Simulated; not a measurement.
# Ta₃SBr₇ monolayer from above and from the side

Ta₃SBr₇ monolayer; a = 7.153 Å in the plane. This is the relaxed structure, by PBE.

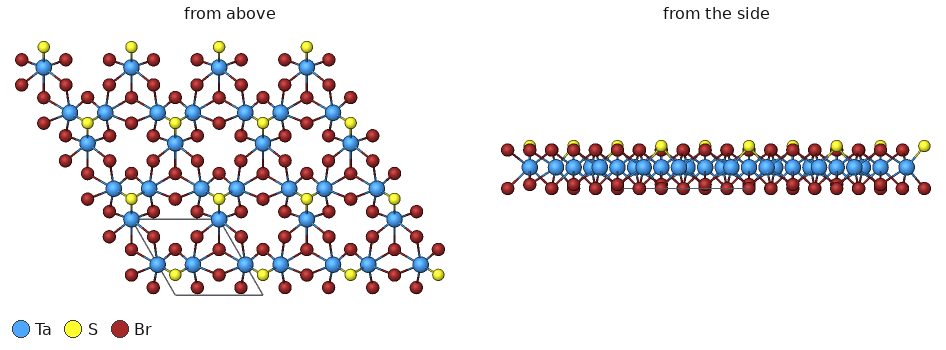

From bottom to top the planes hold Br, Br, Ta, Br, S, and the layer measures 3.47 Å from the lowest to the highest nuclei. Each Ta has five Br and one S neighbours, 2.41–2.84 Å away.

The run (cell relaxation, PBE, Ta3SBr7, 11 atoms, k-mesh 6×6×1, cutoff 420 eV) took 2.1 min on 4 threads of Arm Neoverse V2, shared host.
